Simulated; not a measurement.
# Ta3Si3N: what a guessed cell relaxes into, part 3 of 3

Aim: relax a trial structure of Ta3Si3N and see where it ends.

DFT PBE, scalar-relativistic, plane waves, PAW. Earlier steps stand in the parts before.

### Step 6. Relaxation on the finer mesh

The end of the coarse run is made exact in the group found at a tolerance of 0.06 Å and reduced to its primitive cell.

input.yaml reads:

```yaml
crystal:
  lattice:
    - [4.9168685081, 0.0, 0.0]
    - [0.0, 4.9168685081, 0.0]
    - [0.0, 0.0, 4.9168685081]
  atoms:
    - { symbol: Ta, position: [0.5, 0.0, 0.0] }
    - { symbol: Ta, position: [0.0, 0.5, 0.0] }
    - { symbol: Ta, position: [0.0, 0.0, 0.5] }
    - { symbol: Si, position: [0.5, 0.0, 0.5] }
    - { symbol: Si, position: [0.5, 0.5, 0.0] }
    - { symbol: Si, position: [0.0, 0.5, 0.5] }
    - { symbol: "N", position: [0.0, 0.0, 0.0] }
basis:
  ecutwfc: 420
kpoints:
  mp_grid: { grid: [8, 8, 8] }
hamiltonian:
  xc: pbe
scf:
  occupations: { method: gaussian, width: 0.1 }
output:
  forces: true
  stress: true
  eigenvalues: true
  write_density: true
  write_potential: true
  elf: true
  volumetric_format: npy
relax:
  adjacent_minimum: "off"
  f_tol: 0.01
  max_steps: 80
  cell: { stress_tol: 0.05 }
```

The run is started by

```
$ dft run input.yaml --threads 1 --pin off --max-ram 2048MiB --backend cpu --events-out ev --progress --plain --runs-dir out
```

The program printed:

```text
Warning: RAYON_NUM_THREADS=1 ignored (pool sized by the plan → 1); use --threads N
Engine: dft, aarch64-unknown-linux-gnu
Pseudopotentials: kind: paw
Pseudopotential: Ta, paw, valence charge 13, recommended cutoff 420 eV (normal), Ta.paw
Pseudopotential: Si, paw, valence charge 4, recommended cutoff 420 eV (normal), Si.paw
Pseudopotential: N, paw, valence charge 5, recommended cutoff 420 eV (normal), N.paw
Functional definition: PBE
  parameter kappa = 0.804
  parameter beta = 0.06672455060314922
  exchange = pbe_x(kappa = kappa, mu = beta*pi^2/3)
  correlation = pbe_c(beta = beta)
Crystal: 7 atoms, lattice volume = 118.868 Å³
Basis set: ecut = 420 eV, 2325 PW (Γ), exchange–correlation on 72×72×72 points (8 copies of the dense FFT grid, shifted against one another)
Bands: 35, of which v1, the nominal top of the filled ones, is band 28 counted from 1 (27 counted from 0)
Symmetry: 48 space group operations
Space group: Pm-3m (ITA 221), of the structure as read, at distance tolerance 4.9e-5 Å
k-points: 35 of 512
Non-local potential: Ta, projectors of the file, l = 0: 3, l = 1: 2, l = 2: 2, l = 3: 1
Non-local potential: Si, projectors of the file, l = 0: 2, l = 1: 2, l = 2: 2
Non-local potential: N, projectors of the file, l = 0: 2, l = 1: 2, l = 2: 1
PAW form: soft (Blöchl's): semilocal exchange-correlation on the pseudo side does not see the compensation charge
PAW one-centre angular grid: Ta, 590 points (default); XC on 64 Gauss nodes
PAW one-centre angular grid: Si, 110 points (default); XC on 64 Gauss nodes
PAW one-centre angular grid: N, 110 points (default); XC on 64 Gauss nodes
Initial density: superposition of atomic densities (neutral atoms: chi_scale 0, normalization atom), corrected by the library's trained network
Initial wavefunctions: pseudopotential atomic-orbital guess
Functional: x = pbe(κ = 0.804, μ = 0.2195149727645171), c = pbe(β = 0.06672455060314922)
SCF iter   1: F=—  HF=-32086.362478 eV  |F-HF|=—  |Δ(HF+E_count)|=         —  Δρ=5.02e-3  dr2=4.61e-2  ethr=1.77e-3  ⟨swp⟩=5.4  Hψ=5279  notcnv=0
preconditioner: auto → Kerker (q_TF=auto, 2.407 Å⁻¹)  [metal: Δε(μ)=0.013 eV  Ē_g=6.293 eV  σ=0.100 eV  W_gap=0.07  n_scr=26 (ndim 8)  ℏωp=19.3 eV  f_vac=0.000  D(μ)=6.38/eV (n_scr^D=56)]
SCF iter   2: F=—  HF=-32086.354722 eV  |F-HF|=—  |Δ(HF+E_count)|=   7.76e-3  Δρ=2.56e-3  dr2=9.74e-3  ethr=8.24e-5  ⟨swp⟩=1.1  Hψ=1509  notcnv=0
SCF iter   3: F=—  HF=-32086.353349 eV  |F-HF|=—  |Δ(HF+E_count)|=   1.37e-3  Δρ=6.90e-4  dr2=6.61e-4  ethr=1.74e-5  ⟨swp⟩=2.2  Hψ=1564  notcnv=0
SCF iter   4: F=—  HF=-32086.353314 eV  |F-HF|=—  |Δ(HF+E_count)|=   3.46e-5  Δρ=3.63e-4  dr2=2.43e-4  ethr=1.18e-6  ⟨swp⟩=2.0  Hψ=1735  notcnv=0
SCF iter   5: F=—  HF=-32086.353297 eV  |F-HF|=—  |Δ(HF+E_count)|=   1.66e-5  Δρ=9.98e-5  dr2=1.14e-5  ethr=4.34e-7  ⟨swp⟩=2.0  Hψ=1614  notcnv=0
SCF iter   6: F=—  HF=-32086.353286 eV  |F-HF|=—  |Δ(HF+E_count)|=   1.15e-5  Δρ=1.66e-5  dr2=5.06e-7  ethr=2.03e-8  ⟨swp⟩=2.0  Hψ=1731  notcnv=0
SCF iter   7: F=-32086.353286 eV  HF=-32086.353286 eV  |F-HF|=1.74e-9  |Δ(HF+E_count)|=   1.23e-8  Δρ=3.63e-6  dr2=2.91e-8  ethr=1.79e-10  ⟨swp⟩=14.2  Hψ=8805  notcnv=0
SCF 1 converged in 7 iterations: F = -32086.353286 eV  dr2 = 2.91e-8
relax step   1: F+E_penalty+E_count = -32086.35328590 eV  Δ(F+E_penalty+E_count) = +0.000e0 eV  max|allowed force component| = 1.188e-29 eV/Å  Δτ_max = 0.0000 Å  P = +0.220 GPa  Ω = 118.868 Å³  (7 SCF iters, dr2 threshold 1.00e-7 eV, accepted)
Crystal: 7 atoms, lattice volume = 119.124 Å³
Initial density: handed on by an earlier stage of this run
Initial wavefunctions: those handed on with the density
iter 1 solved again at ethr=1.08e-7 eV; its pass at ethr=3.10e-3 eV (dr2=6.02e-5 eV) is discarded
SCF iter   1: F=—  HF=-32086.353235 eV  |F-HF|=—  |Δ(HF+E_count)|=         —  Δρ=1.59e-4  dr2=6.11e-5  ethr=1.08e-7  ⟨swp⟩=2.0  Hψ=5787  notcnv=0
preconditioner: auto → Kerker (q_TF=auto, 2.406 Å⁻¹)  [metal: Δε(μ)=0.025 eV  Ē_g=6.255 eV  σ=0.100 eV  W_gap=0.14  n_scr=26 (ndim 8)  ℏωp=19.2 eV  f_vac=0.002  D(μ)=6.09/eV (n_scr^D=56)]
SCF iter   2: F=—  HF=-32086.353206 eV  |F-HF|=—  |Δ(HF+E_count)|=   2.90e-5  Δρ=9.00e-5  dr2=1.32e-5  ethr=1.08e-7  ⟨swp⟩=2.1  Hψ=1598  notcnv=0
SCF iter   3: F=—  HF=-32086.353203 eV  |F-HF|=—  |Δ(HF+E_count)|=   2.99e-6  Δρ=4.70e-5  dr2=5.95e-6  ethr=2.36e-8  ⟨swp⟩=2.0  Hψ=1693  notcnv=0
SCF iter   4: F=—  HF=-32086.353202 eV  |F-HF|=—  |Δ(HF+E_count)|=   1.20e-6  Δρ=1.47e-5  dr2=4.76e-7  ethr=1.06e-8  ⟨swp⟩=2.0  Hψ=1625  notcnv=0
SCF iter   5: F=-32086.353202 eV  HF=-32086.353202 eV  |F-HF|=3.17e-8  |Δ(HF+E_count)|=   1.06e-7  Δρ=5.52e-6  dr2=7.82e-8  ethr=2.17e-10  ⟨swp⟩=9.3  Hψ=7697  notcnv=0
SCF 2 converged in 5 iterations: F = -32086.353202 eV  dr2 = 7.82e-8
relax step   2: F+E_penalty+E_count = -32086.35320200 eV  Δ(F+E_penalty+E_count) = +8.390e-5 eV  max|allowed force component| = 5.592e-30 eV/Å  Δτ_max = 0.0000 Å  P = -0.100 GPa  Ω = 119.124 Å³  energy of the carried Pulay correction = -1.798e-4 eV  (5 SCF iters, dr2 threshold 1.21e-7 eV, accepted)
Crystal: 7 atoms, lattice volume = 119.044 Å³
iter 1 solved again at ethr=1.11e-8 eV; its pass at ethr=3.10e-3 eV (dr2=6.22e-6 eV) is discarded
SCF iter   1: F=—  HF=-32086.353304 eV  |F-HF|=—  |Δ(HF+E_count)|=         —  Δρ=5.24e-5  dr2=6.33e-6  ethr=1.11e-8  ⟨swp⟩=2.0  Hψ=5789  notcnv=0
preconditioner: auto → Kerker (q_TF=auto, 2.406 Å⁻¹)  [metal: Δε(μ)=0.025 eV  Ē_g=6.257 eV  σ=0.100 eV  W_gap=0.14  n_scr=26 (ndim 8)  ℏωp=19.3 eV  f_vac=0.002  D(μ)=6.11/eV (n_scr^D=56)]
SCF iter   2: F=—  HF=-32086.353283 eV  |F-HF|=—  |Δ(HF+E_count)|=   2.04e-5  Δρ=2.96e-5  dr2=1.15e-6  ethr=1.11e-8  ⟨swp⟩=2.0  Hψ=1652  notcnv=0
SCF iter   3: F=—  HF=-32086.353283 eV  |F-HF|=—  |Δ(HF+E_count)|=   2.77e-7  Δρ=1.40e-5  dr2=4.82e-7  ethr=2.05e-9  ⟨swp⟩=2.0  Hψ=1690  notcnv=0
SCF iter   4: F=-32086.353283 eV  HF=-32086.353283 eV  |F-HF|=3.46e-9  |Δ(HF+E_count)|=   1.26e-7  Δρ=3.64e-6  dr2=2.28e-8  ethr=4.44e-11  ⟨swp⟩=7.2  Hψ=8020  notcnv=0
SCF 3 converged in 4 iterations: F = -32086.353283 eV  dr2 = 2.28e-8
relax step   3: F+E_penalty+E_count = -32086.35328303 eV  Δ(F+E_penalty+E_count) = -8.103e-5 eV  max|allowed force component| = 2.808e-29 eV/Å  Δτ_max = 0.0000 Å  P = -0.000 GPa  Ω = 119.044 Å³  energy of the carried Pulay correction = -1.237e-4 eV  (4 SCF iters, dr2 threshold 2.49e-8 eV, accepted)
Initial wavefunctions: pseudopotential atomic-orbital guess (no wavefunctions were taken with the density)
iter 1 solved again at ethr=2.05e-8 eV; its pass at ethr=3.10e-3 eV (dr2=1.15e-5 eV) is discarded
SCF iter   1: F=—  HF=-32086.353424 eV  |F-HF|=—  |Δ(HF+E_count)|=         —  Δρ=6.04e-6  dr2=3.35e-8  ethr=2.05e-8  ⟨swp⟩=4.1  Hψ=9162  notcnv=0
preconditioner: auto → Kerker (q_TF=auto, 2.406 Å⁻¹)  [metal: Δε(μ)=0.025 eV  Ē_g=6.258 eV  σ=0.100 eV  W_gap=0.14  n_scr=26 (ndim 8)  ℏωp=19.3 eV  f_vac=0.002  D(μ)=6.10/eV (n_scr^D=56)]
SCF iter   2: F=—  HF=-32086.353407 eV  |F-HF|=—  |Δ(HF+E_count)|=   1.73e-5  Δρ=3.30e-6  dr2=1.33e-8  ethr=5.98e-11  ⟨swp⟩=2.8  Hψ=2361  notcnv=0
SCF iter   3: F=—  HF=-32086.353407 eV  |F-HF|=—  |Δ(HF+E_count)|=   3.17e-9  Δρ=2.46e-6  dr2=1.17e-8  ethr=2.38e-11  ⟨swp⟩=2.0  Hψ=1730  notcnv=0
SCF iter   4: F=—  HF=-32086.353407 eV  |F-HF|=—  |Δ(HF+E_count)|=   1.02e-9  Δρ=8.49e-7  dr2=1.52e-9  ethr=2.09e-11  ⟨swp⟩=2.0  Hψ=1573  notcnv=0
SCF iter   5: F=—  HF=-32086.353407 eV  |F-HF|=—  |Δ(HF+E_count)|=  4.07e-10  Δρ=5.34e-7  dr2=3.09e-10  ethr=2.72e-12  ⟨swp⟩=2.0  Hψ=1724  notcnv=0
SCF iter   6: F=-32086.353407 eV  HF=-32086.353407 eV  |F-HF|=1.09e-11  |Δ(HF+E_count)|=  2.73e-10  Δρ=8.42e-8  dr2=1.31e-11  ethr=1.00e-12  ⟨swp⟩=5.8  Hψ=6441  notcnv=0
SCF 4 converged in 6 iterations: F = -32086.353407 eV  dr2 = 1.31e-11
relax step   4: F+E_penalty+E_count = -32086.35340677 eV  Δ(F+E_penalty+E_count) = -1.237e-4 eV  max|allowed force component| = 6.799e-30 eV/Å  Δτ_max = 0.0000 Å  P = +0.002 GPa  Ω = 119.044 Å³  stress off target by 1.56e-3 GPa  SCF on the basis re-selected at this cell (its energy is not comparable with the rows above)  (6 SCF iters)
basis re-selected at this cell: Δ(F+E_penalty+E_count) = -1.237e-4 eV, ΔP = +0.002 GPa vs the last step (what re-selecting the basis moved, of the pressure what is left beyond the Pulay correction that the steps carried, after the strain that the cell walked since its last selection, with what the two solves' SCF thresholds leave and, on support functions, any second-order correction that the steps lacked; it is no measure of the basis error at this ecutwfc). This SCF's stress stands 1.56e-3 GPa from its target on what of the cell is left free (relax.cell.stress_tol is 5.00e-2 GPa) and its largest allowed force component is 6.80e-30 eV/Å (relax.f_tol is 1.00e-2 eV/Å): within both
SCF converged after 6 iterations
Free energy (F): -32086.353407 eV
Harris-Foulkes:  -32086.353407 eV  (|F-HF|=1.09e-11)
Internal energy: -32086.322889 eV  (E = F + TS)
E sigma→0 (E₀):  -32086.338148 eV
Entropy (-TS):   -0.030518 eV (-4.360 meV/atom)
Fermi energy:    12.711955 eV
--- Per-component energies (eV) ---
  E_band       = -480.746160
  E_kinetic    = 1343.710584
  E_local      = -2997.047189  (includes V_loc(G=0)·N_el)
  E_nonlocal   = 170.447054
  E_hartree    = 1097.075197
  E_xc         = -880.323174
  E_vxc        = -827.545454  (∫ρ·V_xc dr)
  E_paw        = -26854.427644  (= ΣΔE_a)
  E_vpaw       = -364.462067  (= ΣTr[D̂ρ^β])
  E_aug_tail   = 0.000587  (compensation charges beyond the density's cutoff)
  E_ewald      = -3965.758303
  E_smearing   = -0.030518  (= −TS)
  E_closure    = 0.000000  (closes the sum)
  Σ components = -32086.353407   (vs F -32086.353407, Δ=0.00e0)
--- Forces (eV/Å), atoms counted from 1 ---
  atom   1  Ta     0.00000000     0.00000000     0.00000000
  atom   2  Ta    -0.00000000     0.00000000     0.00000000
  atom   3  Ta    -0.00000000     0.00000000     0.00000000
  atom   4  Si     0.00000000     0.00000000     0.00000000
  atom   5  Si    -0.00000000    -0.00000000    -0.00000000
  atom   6  Si    -0.00000000     0.00000000     0.00000000
  atom   7  N      0.00000000     0.00000000    -0.00000000
  max |Σ_I F_I| component: 2.09e-29 eV/Å
--- Stress (GPa, compression-positive) ---
        0.001557       0.000000      -0.000000
        0.000000       0.001557      -0.000000
       -0.000000      -0.000000       0.001557
  P = ⅓ Tr σ = 0.0016 GPa (0.016 kbar)
--- Band table (eV; the first three rows and the last of 35) ---
  k-point 0: bands = ["-55.6892", "-55.6785", "-55.6785", "-22.3806", "-22.3806", "-22.3806", "-22.1549", "-22.1549", "-22.1549", "-22.1468", "-22.1468", "-22.1468", "-2.2152", "2.2475", "4.5757", "4.5757", "8.5715", "8.5715", "8.5715", "10.0447", "10.0447", "10.0447", "11.1204", "11.1204", "11.1204", "12.6432", "12.6432", "12.6432", "13.0698", "13.0698", "13.2676", "13.2676", "13.2676", "13.5198", "14.8195"]
  k-point 1: bands = ["-55.6888", "-55.6788", "-55.6785", "-22.3786", "-22.3786", "-22.3774", "-22.1558", "-22.1558", "-22.1557", "-22.1517", "-22.1479", "-22.1479", "-2.1739", "2.3358", "4.5044", "4.6916", "8.4170", "8.5603", "8.5603", "9.8289", "9.8289", "10.0923", "10.5905", "11.3981", "11.3981", "12.0133", "12.5480", "12.5778", "12.5778", "13.0868", "13.1818", "13.2647", "13.2647", "14.3548", "14.8576"]
  k-point 2: bands = ["-55.6878", "-55.6798", "-55.6784", "-22.3736", "-22.3736", "-22.3690", "-22.1642", "-22.1593", "-22.1593", "-22.1578", "-22.1496", "-22.1496", "-2.0709", "2.5877", "4.2795", "5.0118", "8.1264", "8.5354", "8.5354", "9.4950", "9.4950", "9.6749", "10.2218", "10.6910", "11.8364", "11.8364", "12.3078", "12.4665", "12.4665", "12.8037", "13.2011", "13.3147", "13.3147", "14.8031", "14.9365"]
  k-point 34: bands = ["-55.6817", "-55.6817", "-55.6817", "-22.4947", "-22.2835", "-22.2835", "-22.2473", "-22.2473", "-22.2473", "-22.0959", "-22.0959", "-22.0959", "-1.3423", "5.6883", "5.6883", "5.6883", "6.0038", "6.0038", "6.0038", "7.1465", "8.8853", "8.8853", "8.8853", "9.2301", "9.2301", "9.2301", "12.7336", "12.7336", "14.8665", "14.8665", "14.8665", "15.0252", "15.0252", "15.0252", "15.1303"]
--- Relaxed structure (3 steps of the walk, 3 accepted, 1 SCFs on fresh bases) ---
  F+E_penalty+E_count = -32086.35340677 eV   max|allowed force component| = 6.799e-30 eV/Å   (the final SCF, on the basis selected at the relaxed cell)
  cell:  # Å, volume = 119.0443 Å³
    - [4.9192953003339905, -3.209883240645393e-35, -3.209883240645393e-35]
    - [-9.62964972193618e-35, 4.9192953003339905, 0.0]
    - [-1.6049416203226965e-35, 0.0, 4.9192953003339905]
  atoms:
    - { symbol: Ta, position: [0.49999999999999994, -3.5019899613982993e-48, 1.802111605779663e-48] }
    - { symbol: Ta, position: [-1.136325916495697e-47, 0.49999999999999994, -4.1350179067525744e-48] }
    - { symbol: Ta, position: [-1.3962188749932869e-47, 6.88838319562388e-48, 0.49999999999999994] }
    - { symbol: Si, position: [0.49999999999999994, 9.857156250820018e-48, 0.49999999999999994] }
    - { symbol: Si, position: [0.49999999999999994, 0.49999999999999994, -7.951475012524282e-49] }
    - { symbol: Si, position: [2.9409766487499475e-47, 0.49999999999999994, 0.49999999999999994] }
    - { symbol: N, position: [-8.780949083714482e-47, 3.757299924885754e-48, 9.966453416275437e-48] }
```

Wall time 33 s (1 thread of Arm Neoverse V2, shared host); peak memory 0.41 GiB.

Relaxation path:

```csv
step,E - E(step 1) (eV/cell),largest force component (eV/Å),pressure (GPa),volume (Å³)
1,0.0000,0.0000,0.22,118.87
2,0.0001,0.0000,-0.10,119.12
3,0.0000,0.0000,0.00,119.04
4,-0.0001,0.0000,0.00,119.04
```

Step 1 is the start. Step 4 repeats the geometry before it on a plane-wave basis chosen anew for that cell, so its energy need not be comparable with the rows above.

|  | before | after | change |
| --- | --- | --- | --- |
| a (Å) | 4.917 | 4.919 | 0.0 % |
| b (Å) | 4.917 | 4.919 | 0.0 % |
| c (Å) | 4.917 | 4.919 | 0.0 % |
| volume (Å³/atom) | 16.98 | 17.01 | +0.1 % |
| shortest distance (Å) | 2.458 | 2.460 | 0.0 % |
| space group (0.01 Å) | Pm-3m | Pm-3m | same |

The run keeps the 48 symmetry operations of the start, so it could not have lowered the symmetry.

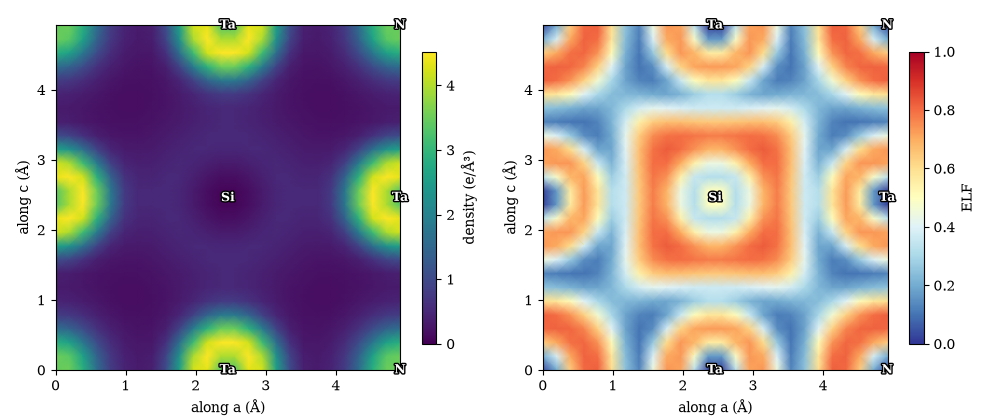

Density (left) and ELF (right) in a lattice plane of the grid's cell (edges 4.92 and 4.92 Å, at 0.000 of the third edge), which holds Ta and Si and N. Only atoms in the plane are labelled. Both are smooth fields of the valence electrons: close to the nuclei they are not physical.

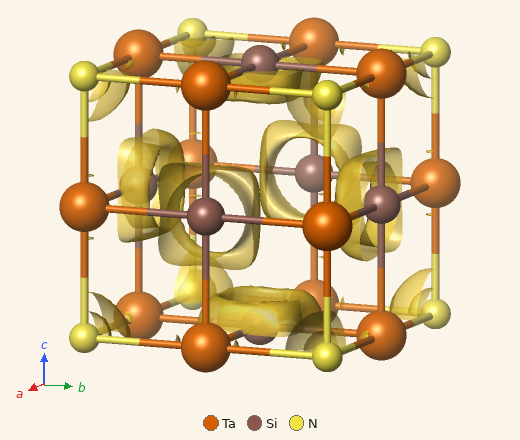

Surface of ELF = 0.76, drawn in one cell.

The highest ELF values outside the cores: 0.82 beside Si, off the lines to its neighbours, 1.0 Å from Si; 0.82 in the shell around N, 0.8 Å from N.

### Step 7. Variant: mp_grid.grid [10, 10, 10]

input.yaml: that of step 6 with these lines changed.

```diff
@@ -16,3 +16,3 @@
 kpoints:
-  mp_grid: { grid: [8, 8, 8] }
+  mp_grid: { grid: [10, 10, 10] }
 hamiltonian:
@@ -23,8 +23,4 @@
   forces: true
+  eigenvalues: true
   stress: true
-  eigenvalues: true
-  write_density: true
-  write_potential: true
-  elf: true
-  volumetric_format: npy
 relax:
```

The run is started by

```
$ dft run input.yaml --threads 1 --pin off --max-ram 2048MiB --backend cpu --events-out ev --progress --plain --runs-dir out
```

The program printed, shortened:

```text
Warning: RAYON_NUM_THREADS=1 ignored (pool sized by the plan → 1); use --threads N
[...]
Pseudopotentials: kind: paw
Pseudopotential: Ta, paw, valence charge 13, recommended cutoff 420 eV (normal), Ta.paw
Pseudopotential: Si, paw, valence charge 4, recommended cutoff 420 eV (normal), Si.paw
Pseudopotential: N, paw, valence charge 5, recommended cutoff 420 eV (normal), N.paw
Functional definition: PBE
[...]
Crystal: 7 atoms, lattice volume = 118.868 Å³
[...]
  atoms:
    - { symbol: Ta, position: [0.5, 6.125976715531312e-48, -1.0557420604864173e-49] }
    - { symbol: Ta, position: [1.4005287080883105e-48, 0.5, -6.043487709869148e-48] }
    - { symbol: Ta, position: [-5.963606259393212e-48, 1.3637607134770512e-47, 0.5] }
    - { symbol: Si, position: [0.5, 1.2433701431348894e-47, 0.5] }
    - { symbol: Si, position: [0.5, 0.5, -8.47934604276749e-49] }
    - { symbol: Si, position: [3.564599474732209e-47, 0.5, 0.5] }
    - { symbol: N, position: [-1.2030649054021316e-46, -2.207993536105702e-47, 9.542349015582866e-48] }
```

Wall time 48 s (1 thread of Arm Neoverse V2, shared host); peak memory 0.48 GiB.

| run | ending | energy change | pressure (GPa) | gap (eV) | force (eV/Å) | cycles | time |
| --- | --- | --- | --- | --- | --- | --- | --- |
| step 6 | converged | 0 | 0.0 | 0.00 | 0.00 | - | 33 s |
| variant | converged | -0.2 meV/atom | 0.0 | 0.00 | 0.00 | - | 48 s |

Changing the k-point mesh hardly moves the energy: -0.2 meV/atom.

### Step 8. Outcome

This closing draws on all 3 parts. Changes of volume or cell count from the first structure of part 1.

| quantity | value |
| --- | --- |
| symmetry at the end (tolerance 0.05 Å) | space group Pm-3m (No. 221) |
| conventional cell | a = 4.919 Å, b = 4.919 Å, c = 4.919 Å, α = 90.00°, β = 90.00°, γ = 90.00° |
| volume | 17.01 Å³/atom |
| energy over the elements (uncorrected; H, N, O, F and Cl as molecules) | +0.26 eV/atom |
| gap on the mesh | none (metal) |

In words: The space group Pm-3m (No. 221) is kept, and the volume per atom grows by 7.2 % from the first guess. With a positive formation energy it can't be a ground state. No finished test with a distortion of lower symmetry is shown, so the end may be a saddle point. Spin-orbit coupling is left out for Ta. Other magnetic orders were not searched.
